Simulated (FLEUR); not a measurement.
# CeClO: parallel and opposed starts, part 3 of 3

Does CeClO prefer parallel or opposed moments?

FLEUR MaX-R8.1; PBE with U = 6 eV on Ce f; all-electron FLAPW, Dirac cores, scalar-relativistic bands.

So far, largest spin moment in the muffin-tin sphere (μB): step 2 (start 1: ferro ++) 0.997; step 3 (run 2 (antiferro +-)) 0.998.

## Step 5: Spin–orbit coupling, moments along [001]

Level of this step: PBE with U = 6 eV on Ce f; all-electron FLAPW, Dirac cores, scalar-relativistic bands with spin-orbit coupling (FLEUR).

Spin–orbit coupling ties the spins to the lattice and lets orbital moments form.

A new self-consistent run of the start antiferro +-, with the moments along z. Here n_mmp_mat seeds f states of whole m by Hund's three rules.

inp.xml reads:

```
<?xml version="1.0" encoding="UTF-8" standalone="no"?>
<fleurInput fleurInputVersion="0.39">
   <comment>
      CeClO
   </comment>
   <calculationSetup>
      <cutoffs Kmax="3.8" Gmax="11.4" GmaxXC="11.4" numbands="170"/>
      <scfLoop itmax="130" minDistance="0.0001" maxIterBroyd="15" imix="Anderson" alpha="0.05" precondParam="0.0" spinf="2.0" sdNocoIR="T"/>
      <coreElectrons ctail="T" frcor="F" kcrel="0" coretail_lmax="0"/>
      <xcFunctional name="pbe" relativisticCorrections="F"/>
      <magnetism jspins="2"/>
      <soc l_soc="T" theta="0.0" phi="0.0" spav="F"/>
      <expertModes spex="0" secvar="F"/>
      <geometryOptimization l_f="F" forcealpha="1.0" forcemix="BFGS" epsdisp="0.00001" epsforce="0.00001"/>
      <ldaU l_linMix="F" mixParam="0.05" spinf="1.0"/>
   </calculationSetup>
   <cell>
      <bzIntegration valenceElectrons="50.0" mode="hist" fermiSmearingEnergy="0.00110248">
         <kPointListSelection listName="default-1"/>
         <xi:include xmlns:xi="http://www.w3.org/2001/XInclude" href="kpts.xml"> </xi:include>
      </bzIntegration>
      <xi:include xmlns:xi="http://www.w3.org/2001/XInclude" href="sym.xml"> </xi:include>
      <bulkLattice scale="1.0">
         <bravaisMatrix>
            <row-1>    7.7225547807903592     0.0000000000000000     0.0000000000000000</row-1>
            <row-2>    0.0000000000000000     7.7225547807903592     0.0000000000000000</row-2>
            <row-3>    0.0000000000000000     0.0000000000000000    12.9518049127834782</row-3>
         </bravaisMatrix>
      </bulkLattice>
   </cell>
   <atomSpecies>
      <species name="Cerium (Ce1.000" element="Ce" atomicNumber="58">
         <mtSphere radius="2.79" gridPoints="923" logIncrement="0.014"/>
         <atomicCutoffs lmax="10" lnonsphr="8"/>
         <electronConfig flipSpins="F">
            <coreConfig>(1s1/2) (2s1/2) (2p1/2) (2p3/2) (3s1/2) (3p1/2) (3p3/2) (4s1/2) (3d3/2) (3d5/2) (4p1/2) (4p3/2) (4d3/2) (4d5/2)</coreConfig>
            <valenceConfig>(5s1/2) (5p1/2) (5p3/2) (6s1/2) (5d3/2) (5d5/2) (4f5/2) (4f7/2)</valenceConfig>
            <stateOccupation state="(5d3/2)" spinUp="0.2" spinDown="0.2"/>
            <stateOccupation state="(5d5/2)" spinUp="0.3" spinDown="0.3"/>
            <stateOccupation state="(4f5/2)" spinUp="0.4285714285714" spinDown="0.0"/>
            <stateOccupation state="(4f7/2)" spinUp="0.5714285714286" spinDown="0.0"/>
         </electronConfig>
         <energyParameters s="6" p="6" d="5" f="4"/>
         <ldaU l="3" U="6.0" J="0.0" l_amf="F"/>
         <lo type="SCLO" l="0" n="5" eDeriv="0"/>
         <lo type="SCLO" l="1" n="5" eDeriv="0"/>
      </species>
      <species name="Cerium (Ce-1.000" element="Ce" atomicNumber="58">
         <mtSphere radius="2.79" gridPoints="923" logIncrement="0.014"/>
         <atomicCutoffs lmax="10" lnonsphr="8"/>
         <electronConfig flipSpins="F">
            <coreConfig>(1s1/2) (2s1/2) (2p1/2) (2p3/2) (3s1/2) (3p1/2) (3p3/2) (4s1/2) (3d3/2) (3d5/2) (4p1/2) (4p3/2) (4d3/2) (4d5/2)</coreConfig>
            <valenceConfig>(5s1/2) (5p1/2) (5p3/2) (6s1/2) (5d3/2) (5d5/2) (4f5/2) (4f7/2)</valenceConfig>
            <stateOccupation state="(5d3/2)" spinUp="0.2" spinDown="0.2"/>
            <stateOccupation state="(5d5/2)" spinUp="0.3" spinDown="0.3"/>
            <stateOccupation state="(4f5/2)" spinUp="0.0" spinDown="0.4285714285714"/>
            <stateOccupation state="(4f7/2)" spinUp="0.0" spinDown="0.5714285714286"/>
         </electronConfig>
         <energyParameters s="6" p="6" d="5" f="4"/>
         <ldaU l="3" U="6.0" J="0.0" l_amf="F"/>
         <lo type="SCLO" l="0" n="5" eDeriv="0"/>
         <lo type="SCLO" l="1" n="5" eDeriv="0"/>
      </species>
      <species name="Chlorine (Cl)" element="Cl" atomicNumber="17">
         <mtSphere radius="2.8" gridPoints="925" logIncrement="0.013"/>
         <atomicCutoffs lmax="10" lnonsphr="8"/>
         <electronConfig flipSpins="F">
            <coreConfig>(1s1/2) (2s1/2) (2p1/2) (2p3/2)</coreConfig>
            <valenceConfig>(3s1/2) (3p1/2) (3p3/2)</valenceConfig>
            <stateOccupation state="(3p1/2)" spinUp="0.833333" spinDown="0.833333"/>
            <stateOccupation state="(3p3/2)" spinUp="1.666667" spinDown="1.666667"/>
         </electronConfig>
         <energyParameters s="3" p="3" d="3" f="4"/>
      </species>
      <species name="Oxygen (O)" element="O" atomicNumber="8">
         <mtSphere radius="1.58" gridPoints="523" logIncrement="0.02"/>
         <atomicCutoffs lmax="6" lnonsphr="4"/>
         <electronConfig flipSpins="F">
            <coreConfig>(1s1/2)</coreConfig>
            <valenceConfig>(2s1/2) (2p1/2) (2p3/2)</valenceConfig>
            <stateOccupation state="(2p1/2)" spinUp="0.666667" spinDown="0.666667"/>
            <stateOccupation state="(2p3/2)" spinUp="1.333333" spinDown="1.333333"/>
         </electronConfig>
         <energyParameters s="2" p="2" d="3" f="4"/>
      </species>
   </atomSpecies>
   <atomGroups>
      <atomGroup species="Cerium (Ce1.000">
         <relPos label="                   1">1.000/2.000 .0000000000 .1748200000</relPos>
         <force calculate="T" relaxXYZ="TTT"/>
      </atomGroup>
      <atomGroup species="Cerium (Ce-1.000">
         <relPos label="                   2">.0000000000 1.000/2.000 -.1748200000</relPos>
         <force calculate="T" relaxXYZ="TTT"/>
      </atomGroup>
      <atomGroup species="Chlorine (Cl)">
         <relPos label="                   3">1.000/2.000 .0000000000 -.3701000000</relPos>
         <force calculate="T" relaxXYZ="TTT"/>
      </atomGroup>
      <atomGroup species="Chlorine (Cl)">
         <relPos label="                   4">.0000000000 1.000/2.000 .3701000000</relPos>
         <force calculate="T" relaxXYZ="TTT"/>
      </atomGroup>
      <atomGroup species="Oxygen (O)">
         <relPos label="                   5">1.000/2.000 1.000/2.000 .0000000000</relPos>
         <relPos label="                   6">.0000000000 .0000000000 .0000000000</relPos>
         <force calculate="T" relaxXYZ="TTT"/>
      </atomGroup>
   </atomGroups>
   <output dos="F" band="F" slice="F">
      <bandDOS minEnergy="-.5*Htr" maxEnergy="0.5*Htr" sigma="0.015" storeEVData="T"/>
      <plotting iplot="0" polar="F">
         <plot TwoD="T" vec1="  1.0  0.0  0.0" vec2="  0.0  1.0  0.0" vec3="  0.0  0.0  1.0" zero="  0.0  0.0  0.0" file="plot"/>
      </plotting>
      <moessbauerParams electricFieldGradient="F" isomerShift="F" coreHyperfine="F" valenceHyperfine="F"/>
   </output>
</fleurInput>
```

crystal.txt reads:

```
CeClO
&input film=F cartesian=F /
4.08660000000  0.00000000000  0.00000000000
0.00000000000  4.08660000000  0.00000000000
0.00000000000  0.00000000000  6.85380000000
1.8897261246
1.0 1.0 1.0

6
58 0.50000000000  0.00000000000  0.17482000000 : 1.000
58 0.00000000000  0.50000000000  0.82518000000 : -1.000
17 0.50000000000  0.00000000000  0.62990000000
17 0.00000000000  0.50000000000  0.37010000000
8 0.50000000000  0.50000000000  0.00000000000
8 0.00000000000  0.00000000000  0.00000000000

&soc 0.0000000 0.0000000 /
&kpt div1=6 div2=6 div3=6 gamma=T /
```

On the command line:

```
$ OMP_NUM_THREADS=1 inpgen -f crystal.txt > inpgen.log  # inp.xml is then edited as shown
$ OMP_NUM_THREADS=1 mpirun -n 2 fleur_MPI > fleur.log
```

What it wrote:

```text
[banner, memory and clock lines left out]
Welcome to FLEUR        (www.flapw.de)
      MaX-Release 8.1          (www.max-centre.eu)

 ========== k-point set info ==========
 Selected k-point list: default-1
 k-point list type: mesh
 6 x 6 x 6
 Number of k points: 66

 [... set-up left out ...]
 Iteration:     1   Distance:      21.56788990 me/bohr^3
 Iteration:     2   Distance:      18.80719783 me/bohr^3
 Iteration:     3   Distance:      10.91678076 me/bohr^3
 Iteration:     4   Distance:       9.87488680 me/bohr^3
 Iteration:     5   Distance:       2.97764300 me/bohr^3
 Iteration:     6   Distance:       1.89336555 me/bohr^3
 Iteration:     7   Distance:       0.61665110 me/bohr^3
 Iteration:     8   Distance:       0.33221938 me/bohr^3
 Iteration:     9   Distance:       0.33210799 me/bohr^3
 Iteration:    10   Distance:       0.41465569 me/bohr^3
 Iteration:    11   Distance:       0.26378454 me/bohr^3
 Iteration:    12   Distance:       0.18090620 me/bohr^3
 Iteration:    13   Distance:       0.14969517 me/bohr^3
 Iteration:    14   Distance:       0.05762542 me/bohr^3
[... lines left out ...]
 Iteration:    19   Distance:       0.00159066 me/bohr^3
 Iteration:    20   Distance:       0.00193295 me/bohr^3
 Iteration:    21   Distance:       0.00200584 me/bohr^3
 Iteration:    22   Distance:       0.00114478 me/bohr^3
 Iteration:    23   Distance:       0.00025683 me/bohr^3
 Iteration:    24   Distance:       0.00019703 me/bohr^3
 Iteration:    25   Distance:       0.00006037 me/bohr^3

 ********************************************************************
 Run finished successfully
 Stop message:
   all done
 ********************************************************************

--- out.xml (last complete iteration) ---
<iteration numberForCurrentRun="   25" overallNumber="   25">
         [... left out ...]
         <bandgap value="3.1231078027" units="eV"/>
         <sumValenceSingleParticleEnergies value="-4.8308516018" units="Htr"/>
         <FermiEnergy value="0.2850782590" units="Htr"/>
         [... left out ...]
         <magneticMomentsInMTSpheres units="muBohr">
            <globalMagMoment atomType="1" vec="0.00000   0.00000   0.99028"/>
            <globalMagMoment atomType="2" vec="0.00000   0.00000  -0.99028"/>
            <globalMagMoment atomType="3" vec="0.00000   0.00000   0.00142"/>
            <globalMagMoment atomType="4" vec="0.00000   0.00000  -0.00142"/>
            <globalMagMoment atomType="5" vec="0.00000   0.00000   0.00000"/>
         </magneticMomentsInMTSpheres>
         <orbitalMomentsInMTSpheres units="muBohr">
            <globalMagMoment atomType="1" vec="0.00000   0.00000  -2.90419"/>
            <globalMagMoment atomType="2" vec="0.00000   0.00000   2.90419"/>
            <globalMagMoment atomType="3" vec="0.00000   0.00000  -0.00209"/>
            <globalMagMoment atomType="4" vec="0.00000   0.00000   0.00209"/>
            <globalMagMoment atomType="5" vec="0.00000   0.00000   0.00000"/>
         </orbitalMomentsInMTSpheres>
         [... left out ...]
         <totalEnergy value="   -18804.6744664430" units="Htr">
            <sumOfEigenvalues value="   -11528.2144484090">
               <coreElectrons value="-11523.3835968072"/>
               <valenceElectrons value="-4.8308516018"/>
            </sumOfEigenvalues>
         [... left out ...]
            <freeEnergy value="-18804.6744664430"/>
            <extrapolationTo0K value="-18804.6744664430"/>
         </totalEnergy>
         [... left out ...]
         <ldaUDensityMatrixConvergence>
            <distance spin="1" distance="0.000002"/>
            <distance spin="2" distance="0.000002"/>
         </ldaUDensityMatrixConvergence>
         <densityConvergence units="me/bohr^3">
            <chargeDensity spin="1" distance="0.0000376058"/>
            <chargeDensity spin="2" distance="0.0000376058"/>
            <overallChargeDensity distance="0.0000603739"/>
            <spinDensity distance="0.0000448528"/>
         </densityConvergence>
      </iteration>
```

Run time: 30 min. Hardware: 2 MPI ranks of Arm Neoverse V1, shared host; peak memory 0.85 GiB.

Spin moment in the muffin-tin sphere by atom:

| atom | spin moment in the muffin-tin sphere (μB) |
| --- | --- |
| Ce1 | 0.990 |
| Ce2 | -0.990 |
| Cl3 | 0.001 |
| Cl4 | -0.001 |
| O5 | 0.000 |
| O6 | 0.000 |

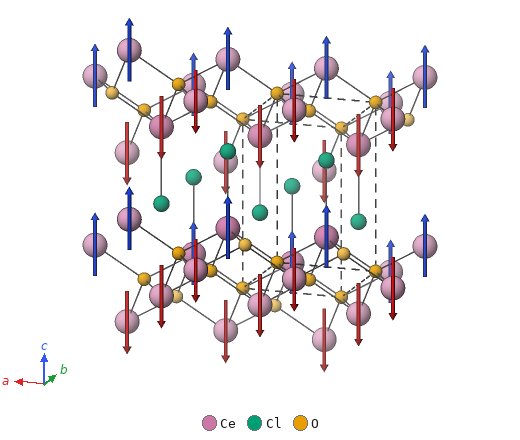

Spin moment in the muffin-tin sphere as arrows, the longest 0.990 μB. Up and down stand for the sign. Arrows give size and sign along the axis of quantisation, drawn up and down the page. The two directions have two colours. 2×1×1 cells are drawn. Some periodic images of atoms are drawn too.

This step gave:

```yaml
free_energy: -511701.2601 eV
program_s_band_gap_on_this_mesh_in_a_metal_only_a_level_spacing: 3.123 eV
magnetization: 0 μB
final_state: antiferromagnetic
orbital_moment_along_the_spin: -2.904 μB
```

Orbital moment in the sphere, along the spin axis by atom:

| atom | orbital moment in the sphere, along the spin axis (μB) |
| --- | --- |
| Ce1 | -2.90 |
| Ce2 | 2.90 |
| Cl3 | 0.00 |
| Cl4 | 0.00 |
| O5 | 0.00 |
| O6 | 0.00 |

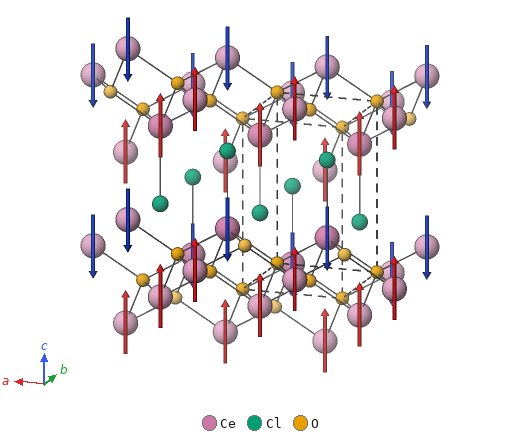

Orbital moment in the sphere, along the spin axis as arrows, the longest 2.90 μB. Up and down stand for the sign. Arrows give size and sign along the axis of quantisation, drawn up and down the page. The two directions have two colours. 2×1×1 cells are drawn. Some periodic images of atoms are drawn too.

## Step 6: Outcome

```
lowest state found                                                          : antiferromagnetic (typed antiferro +-)
largest site spin moment                                                    : 0.998 μB
next finished state                                                         : ferromagnetic, 0.111 meV a seeded atom higher
orbital moment on the atom of largest spin, along its spin (spin–orbit run) : -2.90 μB
spin plus orbital moment                                                    : Ce 1.91 μB
```

What this shows: The lowest state found is antiferromagnetic, reached from the start antiferro +-, with moments up to 0.998 μB. The two lowest states lie so close that the mesh, the functional or spin–orbit coupling could swap them. The orbital moment is antiparallel to the spin, as Hund's third rule has it for a shell under half filled. The f shell was seeded by Hund's rules, so the run need not end in the lowest state; crystal-field states that mix several m can carry less. This is the lowest of 2 finished starts, no proof of the ground state. Open f shells have many stationary orbital fillings, so the state need not be the lowest, and spin-only moments miss the orbital part.

[Logs and program files are shortened in this print: banners, set-up blocks, solver, clock and traceback lines can be left out without a mark of their own.]

[Logs are printed without paths, hosts, clocks, repeated set-up lines and the standing remarks that a program may print on its own settings, such as how far it seeks lower states.]

[Hosts, paths, dates, database ids (printed as entryN), source tags and the programs' standing remarks are cut or masked in the printed files.]

[Where a cell is said to come from a database of computed structures, the database is the Materials Project.]
